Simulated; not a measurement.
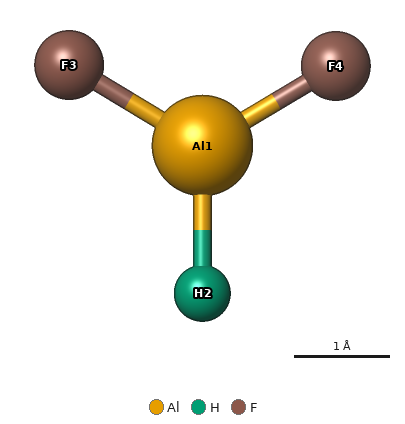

The structure (ball-and-stick view, seen on its broad side; atoms are numbered from 1 in the order of the input). Sticks mark near contacts.

Single-point calculation of AlHF2

The run: single-point calculation of AlHF2. Method and program: RKS r2SCAN-D4/def2-TZVPP.

The geometry comes from this level: PBE0-D4/def2-TZVP.

Log:
```
Functional definition: r2SCAN
  name "r2SCAN"
  cite "Furness, Kaplan, Ning, Perdew & Sun, J. Phys. Chem. Lett. 11, 8208 (2020) doi:10.1021/acs.jpclett.0c02405"
  cite "Furness, Kaplan, Ning, Perdew & Sun, J. Phys. Chem. Lett. 11, 9248 (2020) doi:10.1021/acs.jpclett.0c03077"
  parent r2scan
  parameter k0 = 0.174
  parameter k1 = 0.065
  parameter a1 = 4.9479
  exchange = r2scan_x(k0 = k0, k1 = k1, a1 = a1)
  correlation = r2scan_c
640 factors; their error is unknown
mean field evaluation 1: about -12046.3492 eV, gradient 5.6e1 eV
mean field evaluation 2: about -12032.2372 eV, gradient 1.1e2 eV
mean field evaluation 4: about -12050.6834 eV, gradient 1.3e0 eV
mean field evaluation 8: about -12050.6838 eV, gradient 1.9e-2 eV
mean field -12050.68378867 eV, -442.8544609868 hartree, gradient 7.4e-6 eV, S^2 0.000000; 0 other end points of the search recorded, 0 dependent functions left out
reference -12050.68379993 eV, -442.8544614006 hartree; 16, 16 occupied and 102, 102 virtual orbitals, 640 factors
Total energy: -12050.69285038 eV, -442.8547939986 hartree
```

The run was set up as follows.

Input file:
```yaml
crystal:
  periodic: [false, false, false]
  atoms:
    - {symbol: Al, position_ang: [-0.773503, -1.030462, 0.008952]}
    - {symbol: H, position_ang: [-1.914170, 0.016683, -0.175834]}
    - {symbol: F, position_ang: [-0.027847, -1.704157, -1.285689]}
    - {symbol: F, position_ang: [-0.283724, -1.490786, 1.503670]}
basis:
  gaussian: {orbitals: def2-TZVPP}
hamiltonian: {xc: r2scan, dispersion: d4}
```

Launch command:
```bash
dft run in.yaml --threads 4 --pin off --events-out ev --progress --plain --max-ram 9574MiB
```

Results in brief:

| quantity | value |
| --- | --- |
| outcome | converged |
| total energy | −12050.6929 eV |
| mean-field energy | −12050.6838 eV |
| dispersion energy | −0.0091 eV |
| SCF solution under orbital rotations | stable |
| hardware | 4 threads of AMD EPYC, 180 GiB of memory available, shared host |
| wall time | 2.3 s (CPU time 6 s) |
| peak memory | 0.42 GiB |
